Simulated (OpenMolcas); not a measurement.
**Run report: Mn³⁺, multiconfigurational calculation**

- system: Mn³⁺, among 5 point charges of −2 e at 1.88 Å, trigonal bipyramid (D3h), axial distortion 1.07, whose field is part of the energies.
- method: state-averaged SS-CASPT2, IPEA shift 0.25, imaginary shift 0.1 hartree, closed shells 3s 3p correlated, active space 4 electrons in the shell 3d, basis ANO-RCC-VTZP, DKH2 scalar Hamiltonian, spin-orbit coupling by RASSI with atomic mean-field integrals (OpenMolcas)

### Summary

- outcome: converged
- energy of the lowest spin-free term: −1164.01934 hartree
- energy of the lowest spin-orbit level: −1164.01966 hartree
- CASPT2 correlation energy: −0.3693 hartree
- largest spread among components of a term: 169.2 cm⁻¹
- lowest reference weight: 0.937
- hardware: 1 thread of Arm Neoverse V1, 24 GiB of memory available, shared host
- wall time: 24 s

### Remarks

The components of ⁵E, which symmetry makes degenerate, are split by 169 cm⁻¹ in CASPT2, and those of 4 more by over 50 cm⁻¹. This is an artefact; the levels of such states rest on averages and are uncertain by about as much. Limits: point charges lack covalency, field too small at true ligand charges; small active space favours high spin, ground spin may be wrong.

### Input file
```
&GATEWAY
Coord
1

Mn 0.0 0.0 0.0
Basis=ANO-RCC-VTZP
Group=NoSym
NoMove
AngMom=0.0 0.0 0.0
AMFI
XField
5 Angstrom 0
1.880000 0.000000 0.000000 -2.000000
-0.940000 1.628128 0.000000 -2.000000
-0.940000 -1.628128 0.000000 -2.000000
0.000000 0.000000 2.011600 -2.000000
0.000000 0.000000 -2.011600 -2.000000
&SEWARD
&RASSCF
FileOrb=start.orb
Symmetry=1
Spin=5
nActEl=4 0 0
Inactive=9
Ras2=5
CIRoot=5 5 1
SDav=5
CIMx=300
Iter=120 100
PrWF=0.3
OrbListing=Nothing
MaxOrb=0
>>> COPY $Project.JobIph JOB001
&RASSCF
FileOrb=start.orb
Symmetry=1
Spin=3
nActEl=4 0 0
Inactive=9
Ras2=5
CIRoot=45 45 1
SDav=45
CIMx=300
Iter=120 100
PrWF=0.3
OrbListing=Nothing
MaxOrb=0
>>> COPY $Project.JobIph JOB002
&RASSCF
FileOrb=start.orb
Symmetry=1
Spin=1
nActEl=4 0 0
Inactive=9
Ras2=5
CIRoot=50 50 1
SDav=50
CIMx=300
Iter=120 100
PrWF=0.3
OrbListing=Nothing
MaxOrb=0
>>> COPY $Project.JobIph JOB003
&RASSI
NrOfJobIphs=3 5 45 50
1 2 3 4 5
1 2 3 4 5 6 7 8 9 10 11 12 13 14 15 16 17 18 19 20 21 22 23 24 25 26 27
28 29 30 31 32 33 34 35 36 37 38 39 40 41 42 43 44 45
1 2 3 4 5 6 7 8 9 10 11 12 13 14 15 16 17 18 19 20 21 22 23 24 25 26 27
28 29 30 31 32 33 34 35 36 37 38 39 40 41 42 43 44 45 46 47 48 49 50
IphNames
JOB001
JOB002
JOB003
EJob
SpinOrbit
DIPRint=1.0
SOCoupling=1000.0
Subsets=2
Property=9
'ANGMOM' 1 'ANGMOM' 2 'ANGMOM' 3 'MLTPL  1' 1 'MLTPL  1' 2 'MLTPL  1' 3
'AMFI' 1 'AMFI' 2 'AMFI' 3
SOProperty=3
'ANGMOM' 1 'ANGMOM' 2 'ANGMOM' 3
>>> COPY JOB001 $Project.JobIph
&CASPT2
Multistate=5 1 2 3 4 5
NoMult
Frozen=5
IPEA=0.25
Imaginary=0.1
MaxIter=60
WThr=0.0 0.3 0.05
PrWF=0.5
NoMix
>>> COPY JOB002 $Project.JobIph
&CASPT2
Multistate=45 1 2 3 4 5 6 7 8 9 10 11 12 13 14 15 16 17 18 19 20 21 22
23 24 25 26 27 28 29 30 31 32 33 34 35 36 37 38 39 40 41 42 43 44 45
NoMult
Frozen=5
IPEA=0.25
Imaginary=0.1
MaxIter=60
WThr=0.0 0.3 0.05
PrWF=0.5
NoMix
>>> COPY JOB003 $Project.JobIph
&CASPT2
Multistate=50 1 2 3 4 5 6 7 8 9 10 11 12 13 14 15 16 17 18 19 20 21 22
23 24 25 26 27 28 29 30 31 32 33 34 35 36 37 38 39 40 41 42 43 44 45 46
47 48 49 50
NoMult
Frozen=5
IPEA=0.25
Imaginary=0.1
MaxIter=60
WThr=0.0 0.3 0.05
PrWF=0.5
NoMix
```

The file start.orb holds starting orbitals from an earlier step. A driver script formed the levels outside the program, from RASSI's spin-orbit matrix and the CASPT2 energies (for multi-state variants, the effective Hamiltonian), averaged over the components of each term or state. The log and the time are those of the CASPT2 step.

Command:
```bash
OMP_NUM_THREADS=1 MOLCAS_MEM=1689 MOLCAS_PROJECT=a pymolcas a.inp > a.log  # once for each step of the input, in one work folder
```

### Log (extracts)
```
--- CASPT2 ---
Orbital specifications:
      -----------------------

      Symmetry species                           1
                                                 a
      Frozen orbitals                            5
      Inactive orbitals                          4
      Active orbitals                            5
      Secondary orbitals                        45
      Deleted orbitals                           0
      Number of basis functions                 59
Type of calculation                        SS-CASPT2
      Fock operator                              state-specific
      IPEA shift                                 0.25
      Real shift                                 0.00
      Imaginary shift                            0.10
      The input orbitals will be transformed to quasi-canonical
Reference energy:       -1163.6499933841
      E2 (Non-variational):      -0.3692748402
      Shift correction:          -0.0000743287
      E2 (Variational):          -0.3693491689
      Total energy:           -1164.0193425530
      Residual norm:              0.0000001427
      Reference weight:           0.95586
      Contributions to the CASPT2 correlation energy
      Active & Virtual Only:         -0.0449770790
      One Inactive Excited:          -0.1857501863
      Two Inactive Excited:          -0.1385475750
Reference energy:       -1163.6373350375
      E2 (Non-variational):      -0.3696084648
      Shift correction:          -0.0000766530
      E2 (Variational):          -0.3696851178
      Total energy:           -1164.0070201553
      Residual norm:              0.0000005059
      Reference weight:           0.95576
      Contributions to the CASPT2 correlation energy
      Active & Virtual Only:         -0.0449987167
      One Inactive Excited:          -0.1862346023
      Two Inactive Excited:          -0.1383751459
::    CASPT2 Root  1     Total energy:  -1164.01934255
::    CASPT2 Root  2     Total energy:  -1164.00702016
::    CASPT2 Root  3     Total energy:  -1164.00624944
::    CASPT2 Root  4     Total energy:  -1164.00290124
::    CASPT2 Root  5     Total energy:  -1164.00290090
--- CASPT2 ---
Orbital specifications:
      -----------------------

      Symmetry species                           1
                                                 a
      Frozen orbitals                            5
      Inactive orbitals                          4
      Active orbitals                            5
      Secondary orbitals                        45
      Deleted orbitals                           0
      Number of basis functions                 59
Type of calculation                        SS-CASPT2
      Fock operator                              state-specific
      IPEA shift                                 0.25
      Real shift                                 0.00
      Imaginary shift                            0.10
      The input orbitals will be transformed to quasi-canonical
Reference energy:       -1163.5433274072
      E2 (Non-variational):      -0.3773598517
      Shift correction:          -0.0001179183
      E2 (Variational):          -0.3774777700
      Total energy:           -1163.9208051772
      Residual norm:              0.0000004201
      Reference weight:           0.95364
      Contributions to the CASPT2 correlation energy
      Active & Virtual Only:         -0.0498488229
      One Inactive Excited:          -0.1924685813
      Two Inactive Excited:          -0.1350424474
Reference energy:       -1163.5431861507
      E2 (Non-variational):      -0.3774651087
      Shift correction:          -0.0001288155
      E2 (Variational):          -0.3775939242
      Total energy:           -1163.9207800749
      Residual norm:              0.0000004210
      Reference weight:           0.95339
      Contributions to the CASPT2 correlation energy
      Active & Virtual Only:         -0.0499665955
      One Inactive Excited:          -0.1924686690
      Two Inactive Excited:          -0.1350298441
::    CASPT2 Root  1     Total energy:  -1163.92080518
::    CASPT2 Root  2     Total energy:  -1163.92078007
::    CASPT2 Root  3     Total energy:  -1163.91964039
::    CASPT2 Root  4     Total energy:  -1163.91966712
::    CASPT2 Root  5     Total energy:  -1163.91505294
::    CASPT2 Root  6     Total energy:  -1163.91514866
::    CASPT2 Root  7     Total energy:  -1163.91616762
::    CASPT2 Root  8     Total energy:  -1163.91617079
::    CASPT2 Root  9     Total energy:  -1163.91357839
::    CASPT2 Root 10     Total energy:  -1163.90744964
::    CASPT2 Root 11     Total energy:  -1163.90745094
::    CASPT2 Root 12     Total energy:  -1163.91557992
::    CASPT2 Root 13     Total energy:  -1163.90532450
::    CASPT2 Root 14     Total energy:  -1163.90531886
::    CASPT2 Root 15     Total energy:  -1163.90578848
::    CASPT2 Root 16     Total energy:  -1163.90590398
::    CASPT2 Root 17     Total energy:  -1163.90224516
::    CASPT2 Root 18     Total energy:  -1163.90224264
::    CASPT2 Root 19     Total energy:  -1163.89929684
::    CASPT2 Root 20     Total energy:  -1163.89935666
::    CASPT2 Root 21     Total energy:  -1163.89925228
::    CASPT2 Root 22     Total energy:  -1163.89538688
::    CASPT2 Root 23     Total energy:  -1163.89543665
::    CASPT2 Root 24     Total energy:  -1163.88983265
::    CASPT2 Root 25     Total energy:  -1163.88983229
::    CASPT2 Root 26     Total energy:  -1163.88089596
::    CASPT2 Root 27     Total energy:  -1163.88737604
::    CASPT2 Root 28     Total energy:  -1163.88748811
::    CASPT2 Root 29     Total energy:  -1163.88074987
::    CASPT2 Root 30     Total energy:  -1163.88081102
--- CASPT2 ---
Orbital specifications:
      -----------------------

      Symmetry species                           1
                                                 a
      Frozen orbitals                            5
      Inactive orbitals                          4
      Active orbitals                            5
      Secondary orbitals                        45
      Deleted orbitals                           0
      Number of basis functions                 59
Type of calculation                        SS-CASPT2
      Fock operator                              state-specific
      IPEA shift                                 0.25
      Real shift                                 0.00
      Imaginary shift                            0.10
      The input orbitals will be transformed to quasi-canonical
Reference energy:       -1163.4916136433
      E2 (Non-variational):      -0.3831507225
      Shift correction:          -0.0001042868
      E2 (Variational):          -0.3832550093
      Total energy:           -1163.8748686526
      Residual norm:              0.0000004387
      Reference weight:           0.95237
      Contributions to the CASPT2 correlation energy
      Active & Virtual Only:         -0.0510162786
      One Inactive Excited:          -0.2012774410
      Two Inactive Excited:          -0.1308570029
Reference energy:       -1163.4916043580
      E2 (Non-variational):      -0.3835460717
      Shift correction:          -0.0001047932
      E2 (Variational):          -0.3836508649
      Total energy:           -1163.8752552229
      Residual norm:              0.0000004389
      Reference weight:           0.95228
      Contributions to the CASPT2 correlation energy
      Active & Virtual Only:         -0.0510711801
      One Inactive Excited:          -0.2015720604
      Two Inactive Excited:          -0.1309028313
::    CASPT2 Root  1     Total energy:  -1163.87486865
::    CASPT2 Root  2     Total energy:  -1163.87525522
::    CASPT2 Root  3     Total energy:  -1163.87281623
::    CASPT2 Root  4     Total energy:  -1163.87070923
::    CASPT2 Root  5     Total energy:  -1163.87071463
::    CASPT2 Root  6     Total energy:  -1163.87589888
::    CASPT2 Root  7     Total energy:  -1163.87580002
::    CASPT2 Root  8     Total energy:  -1163.86646596
::    CASPT2 Root  9     Total energy:  -1163.86646917
::    CASPT2 Root 10     Total energy:  -1163.86801803
::    CASPT2 Root 11     Total energy:  -1163.86808716
::    CASPT2 Root 12     Total energy:  -1163.87197411
::    CASPT2 Root 13     Total energy:  -1163.87161269
::    CASPT2 Root 14     Total energy:  -1163.85887274
::    CASPT2 Root 15     Total energy:  -1163.85887535
::    CASPT2 Root 16     Total energy:  -1163.85633544
::    CASPT2 Root 17     Total energy:  -1163.85620040
::    CASPT2 Root 18     Total energy:  -1163.86356766
::    CASPT2 Root 19     Total energy:  -1163.85792432
::    CASPT2 Root 20     Total energy:  -1163.85792213
::    CASPT2 Root 21     Total energy:  -1163.83858098
::    CASPT2 Root 22     Total energy:  -1163.83832651
::    CASPT2 Root 23     Total energy:  -1163.84224293
::    CASPT2 Root 24     Total energy:  -1163.83387526
::    CASPT2 Root 25     Total energy:  -1163.83012874
::    CASPT2 Root 26     Total energy:  -1163.83010922
::    CASPT2 Root 27     Total energy:  -1163.81862502
::    CASPT2 Root 28     Total energy:  -1163.81862529
::    CASPT2 Root 29     Total energy:  -1163.80455440
::    CASPT2 Root 30     Total energy:  -1163.80434880
```

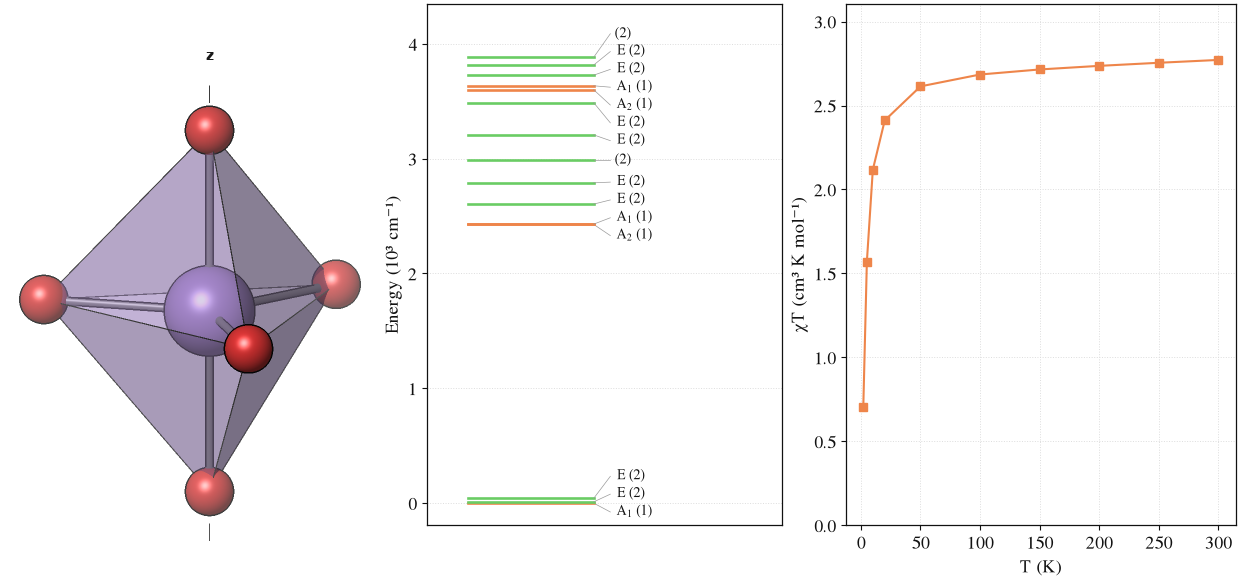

Figure 1. Mn³⁺ (3d⁴) among 5 point charges of −2 e at 1.88 Å, arranged as: trigonal bipyramid (D3h), axial distortion 1.07, with its levels and susceptibility. Labels give the representation in O, Td, D4 or D3 as the site allows (double group for half-integer spin) where it could be assigned and, in brackets, the degeneracy; spin-free states, where drawn, share the zero of the spin-orbit levels. Powder susceptibility by Van Vleck's formula. The ground level is A₁, non-degenerate, 100 % from states of spin multiplicity 5. The next level lies at 10 cm⁻¹ (E). χT is 0.706 cm³ K mol⁻¹ at 2 K and 2.77 at 300 K, an effective moment of 4.71 μB.
